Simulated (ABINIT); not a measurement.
# Mg2Si (Fm-3m): G0W0 with ABINIT, start to end, part 3 of 3

How does a plane-wave GW calculation on Mg2Si (Fm-3m) run from the first input to the gap?

ABINIT 10.8.3; LDA and many-body steps on it, plane waves. Known limits of the many-body steps: not at the basis limit; mesh may overstate the screening; coarse k mesh.

So far. Step 4 (Empty states on the mesh, 4×4×4 mesh, 328 bands): On this mesh the gap is 0.158 eV. Step 5 (Screening, 4×4×4 mesh, 320 bands, screening to 244.9 eV): Local fields lower ε∞ by 12 %.

**6. Self-energy, 4×4×4 mesh, 320 bands, screening to 244.9 eV**

The self-energy is evaluated for the states that the input lists, and the levels follow from it, in one-shot runs by the linearised quasiparticle equation.

This step: G0W0 on LDA, plane waves, norm-conserving pseudopotentials.

Contents of run.abi:

```
acell 3*1.0 Angstrom
rprim 
  -0.000000000000 3.175000000000 3.175000000000
  3.175000000000 -0.000000000000 3.175000000000
  3.175000000000 3.175000000000 -0.000000000000
ntypat 2
znucl 12 14
natom 3
typat 1 1 2
xred 
  0.250000000000 0.250000000000 0.250000000000
  0.750000000000 0.750000000000 0.750000000000
  0.000000000000 0.000000000000 0.000000000000
pp_dirpath "pseudos"
pseudos "Mg.upf, Si.upf"
ecut 38
ngkpt 4 4 4
nshiftk 1
shiftk 0 0 0
kptopt 1
chksymbreak 0
istwfk *1
occopt 1
irdwfk 1
optdriver 4
nband 320
gwcalctyp 0
ecutsigx 38
symsigma 1
nkptgw 3
kptgw 
  0.0000000000 0.0000000000 0.0000000000
  0.5000000000 0.5000000000 0.0000000000
  0.5000000000 0.0000000000 0.0000000000
bdgw 
  10 16
  11 14
  11 15
ecuteps 9
irdscr 1
ppmodel 1
indata_prefix "in"
outdata_prefix "out"
tmpdata_prefix "tmp"
```

On the command line:

```
$ OMP_NUM_THREADS=1 mpirun -n 4 abinit run.abi > log
```

Numbers of over 12 decimals in the logs are rounded to 6 here.

The log of the run:

```text
.Version 10.8.3 of ABINIT. v10.8.2 released Aug 2026.

 Symmetries : space group Fm -3 m (#225); Bravais cF (face-center cubic)
[... echo of the input left out ...]
== DATASET  1 ==================================================================
-   mpi_nproc: 4, omp_nthreads: 1 (-1 if OMP is not activated)

--- !DatasetInfo
iteration_state: {dtset: 1, }
dimensions: {natom: 3, nkpt: 8, mband: 320, nsppol: 1, nspinor: 1, nspden: 1, mpw: 4909, }
cutoff_energies: {ecut:  38.0, pawecutdg:  -1.0, }
electrons: {nelect:   2.40000000E+01, charge:   0.00000000E+00, occopt:   1.00000000E+00, tsmear:   1.00000000E-02, }

 SIGMA: Calculation of the GW corrections

 Based on a program developped by R.W. Godby, V. Olevano, G. Onida, and L. Reining.
 Incorporated in ABINIT by V. Olevano, G.-M. Rignanese, and M. Torrent.
.Using double precision arithmetic ; gwpc =  8

[... cell and pseudopotentials left out ...]
--------------------------------------------------------------------------------

 ==== K-mesh for the wavefunctions ====
 Number of points in the irreducible wedge :     8
[... list of points left out ...]
 Together with 48 symmetry operations and time-reversal symmetry
 yields    64 points in the full Brillouin Zone.

 ==== Q-mesh for screening function ====
 Number of points in the irreducible wedge :     8
[... list of points left out ...]
 Together with 48 symmetry operations and time-reversal symmetry
 yields    64 points in the full Brillouin Zone.

 vcoul_init : cutoff-mode = AUXILIARY_FUNCTION
 q-points for optical limit:   1
     1)      0.000010    0.000020    0.000030
 setmesh: FFT mesh size selected  =    48x   48x   48
          total number of points  =       110592

 Number of electrons calculated from density =   24.0000; Expected =   24.0000
 average of density, n =  0.055559
 r_s =    1.6257
 omega_plasma =   22.7370 [eV]

 === KS Band Gaps ===
  >>>> For spin  1
   Minimum direct gap =   1.7134 [eV], located at k-point      :   0.0000  0.0000  0.0000
   Fundamental gap    =   0.1581 [eV], Top of valence bands at :   0.0000  0.0000  0.0000
                                       Bottom of conduction at :   0.5000  0.5000  0.0000
 SIGMA fundamental parameters:
 PLASMON POLE MODEL  1
 number of plane-waves for SigmaX                 4909
 number of plane-waves for SigmaC and W            537
 number of plane-waves for wavefunctions          4909
 number of bands                                   320
 number of independent spin polarizations            1
 number of spinorial components                      1
 number of k-points in IBZ                           8
 number of q-points in IBZ                           8
 number of symmetry operations                      48
 number of k-points in BZ                           64
 number of q-points in BZ                           64
 number of frequencies for dSigma/dE                 9
 frequency step for dSigma/dE [eV]                0.25
 number of omega for Sigma on real axis              0
 max omega for Sigma on real axis  [eV]           0.00
 zcut for avoiding poles [eV]                     0.10

 EPSILON^-1 parameters (SCR file):
 dimension of the eps^-1 matrix on file            537
 dimension of the eps^-1 matrix used               537
 number of plane-waves for wavefunctions          4909
 number of bands                                   320
 number of q-points in IBZ                           8
 number of frequencies                               2
 number of real frequencies                          1
 number of imag frequencies                          1

 matrix elements of self-energy operator (all in [eV])

 Perturbative Calculation

--- !SelfEnergy_ee
iteration_state: {dtset: 1, }
kpoint     : [   0.000,    0.000,    0.000, ]
spin       : 1
KS_gap     :    1.713
QP_gap     :    2.265
Delta_QP_KS:    0.552
data: !SigmaeeData |
     Band     E0 <VxcDFT>   SigX SigC(E0)      Z dSigC/dE  Sig(E)    E-E0       E
       10   4.116 -10.093 -11.346   0.420   0.753  -0.328 -10.720  -0.627   3.488
       11   4.116 -10.093 -11.346   0.420   0.753  -0.328 -10.720  -0.627   3.488
       12   4.116 -10.093 -11.346   0.420   0.753  -0.328 -10.720  -0.627   3.488
       13   5.829  -9.450  -5.237  -4.312   0.763  -0.311  -9.526  -0.076   5.753
       14   6.620  -9.732  -5.448  -4.033   0.765  -0.307  -9.540   0.192   6.812
       15   6.620  -9.732  -5.448  -4.033   0.765  -0.307  -9.540   0.192   6.812
       16   6.620  -9.732  -5.448  -4.033   0.765  -0.307  -9.540   0.192   6.812

--- !SelfEnergy_ee
iteration_state: {dtset: 1, }
kpoint     : [   0.500,    0.500,    0.000, ]
spin       : 1
KS_gap     :    2.115
QP_gap     :    2.609
Delta_QP_KS:    0.494
data: !SigmaeeData |
     Band     E0 <VxcDFT>   SigX SigC(E0)      Z dSigC/dE  Sig(E)    E-E0       E
       11   2.159  -9.863 -11.899   1.283   0.743  -0.347 -10.422  -0.559   1.600
       12   2.159  -9.863 -11.899   1.283   0.743  -0.347 -10.422  -0.559   1.600
       13   4.274  -7.917  -4.400  -3.601   0.776  -0.288  -7.982  -0.065   4.209
       14   4.414  -9.787  -6.018  -3.546   0.768  -0.301  -9.616   0.171   4.586

--- !SelfEnergy_ee
iteration_state: {dtset: 1, }
kpoint     : [   0.500,    0.000,    0.000, ]
spin       : 1
KS_gap     :    1.833
QP_gap     :    2.518
Delta_QP_KS:    0.685
data: !SigmaeeData |
     Band     E0 <VxcDFT>   SigX SigC(E0)      Z dSigC/dE  Sig(E)    E-E0       E
       11   3.406 -10.136 -11.649   0.734   0.750  -0.334 -10.720  -0.585   2.822
       12   3.406 -10.136 -11.649   0.734   0.750  -0.334 -10.720  -0.585   2.822
       13   5.239  -9.984  -5.926  -3.926   0.765  -0.308  -9.884   0.100   5.339
       14   6.629  -9.011  -4.728  -4.131   0.766  -0.306  -8.895   0.116   6.745
       15   6.629  -9.011  -4.728  -4.131   0.766  -0.306  -8.895   0.116   6.745

== END DATASET(S) ==============================================================
================================================================================

 -outvars: echo values of variables after computation  --------
           etotal      0.0000000000E+00
            nband         320
             nkpt           8
          spgroup         225
 [... the other variables as echoed above ...]

 Calculation completed.
```

The job ended after 3.2 min (4 MPI ranks of Arm Neoverse V1, shared host; peak memory 3.1 GiB; 13 min of CPU time).

Numbers from this step:

- G0W0 gap on the points computed: 0.7210 eV
- starting gap on the mesh: 0.1581 eV
- k of the valence top: 0, 0, 0
- k of the conduction bottom: 0.5, 0.5, 0
- Z at the valence top: 0.753
- Z at the conduction bottom: 0.776
- least direct G0W0 gap on the computed points: 2.265 eV

The gap on the mesh goes from 0.16 eV to 0.72 eV, a correction of +0.56 eV.

Limits: finite bands, cutoff and mesh; coarse k mesh. v1 is the top filled band, c1 the lowest empty one. Levels before and after the correction, in eV, zero at the valence-band top of each column:

|  | conduction bottom | valence top |
| --- | --- | --- |
| Kohn-Sham | 0.16 | 0.00 |
| G0W0 | 0.72 | 0.00 |

|  | level | energy (eV) |
| --- | --- | --- |
| Kohn-Sham | Γ v3-v1 | 0.000 |
| Kohn-Sham | Γ c1 | 1.713 |
| Kohn-Sham | Γ c2-c4 | 2.504 |
| Kohn-Sham | (0.5 0.5 0) v2-v1 | -1.956 |
| Kohn-Sham | (0.5 0.5 0) c1 | 0.158 |
| Kohn-Sham | (0.5 0.5 0) c2 | 0.299 |
| G0W0 | Γ v3-v1 | 0.000 |
| G0W0 | Γ c1 | 2.265 |
| G0W0 | Γ c2-c4 | 3.324 |
| G0W0 | (0.5 0.5 0) v2-v1 | -1.888 |
| G0W0 | (0.5 0.5 0) c1 | 0.721 |
| G0W0 | (0.5 0.5 0) c2 | 1.098 |

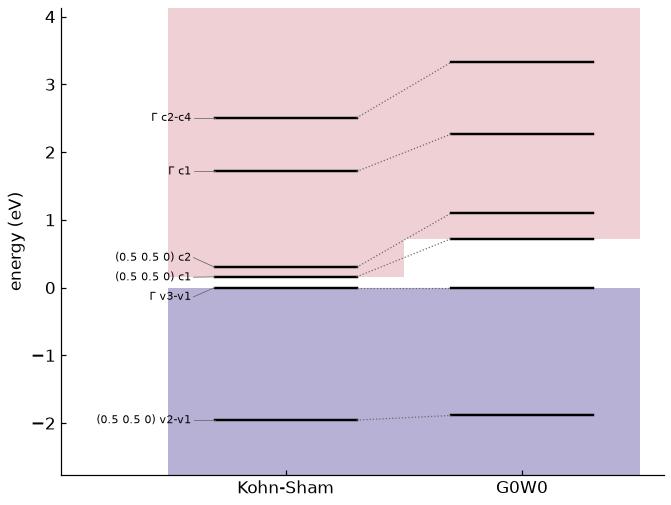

Levels before and after the correction. Shaded: valence and conduction bands.

**7. Where the time went**

Times are wall times on 4 MPI ranks of Arm Neoverse V1, shared host, good to a factor of about two.

```csv
step,time,share,memory (GiB)
ground state,11 s,2 %,0.34
bands along the symmetry lines,16 s,3 %,0.35
empty states on the mesh,2.4 min,24 %,5.3
screening,4 min,40 %,2.8
self-energy,3.2 min,31 %,3.1
```

**8. Outcome**

- LDA gap: 0.16 eV, indirect
- G0W0 gap on the mesh: 0.72 eV
- GW settings: 4×4×4 mesh, 320 bands, screening to 244.9 eV, Godby-Needs plasmon pole
- known limits: not at the basis limit; mesh may overstate the screening; coarse k mesh

In words: G0W0 moves the gap on the mesh from 0.16 eV to 0.72 eV (+0.56 eV), with Z of 0.75 and 0.78 at the edges. Local fields lower the RPA ε∞ on this mesh from 35.11 to 30.89. Only 3 of the mesh's irreducible points were corrected, so a valley elsewhere could overtake. Bands and cutoff are finite, so the gap is not at the basis limit. The miss can reach some tenths of an eV and take either sign; the mesh is an error of its own. In the G0W0 run levels were corrected at 3 k points alone, so a gap called «on the mesh» is the least over those, and an edge elsewhere would be missed. The 4×4×4 mesh is coarse for this cell, which bears on the long-range parts of exchange and screening. The RPA ε∞ on this mesh reaches over 25; with a narrow direct gap a coarse mesh can overstate it, and the correction is then too small.

[Paths, hosts, dates, memory and timing lines, banners, echoed tables and standing remarks are left out of the program output.]

[Logs are printed without paths, hosts, clocks, repeated set-up lines and the standing remarks that a program may print on its own settings, such as how far it seeks lower states.]

[Runs of the session that timed out or met a known fault of the program may be left out.]

[Hosts, paths, dates, database ids (printed as entryN), source tags and the programs' standing remarks are cut or masked in the printed files.]

[G0W0 gaps are taken among the corrected bands and points alone; a level outside them can change the order at an edge.]

[Where the unnamed code stands beside ABINIT at settings called matched, ABINIT's density can come from a denser mesh and the files from another edition; pairs whose starting gaps differed by over 0.03 eV were left out, so agreement reads better than it is.]
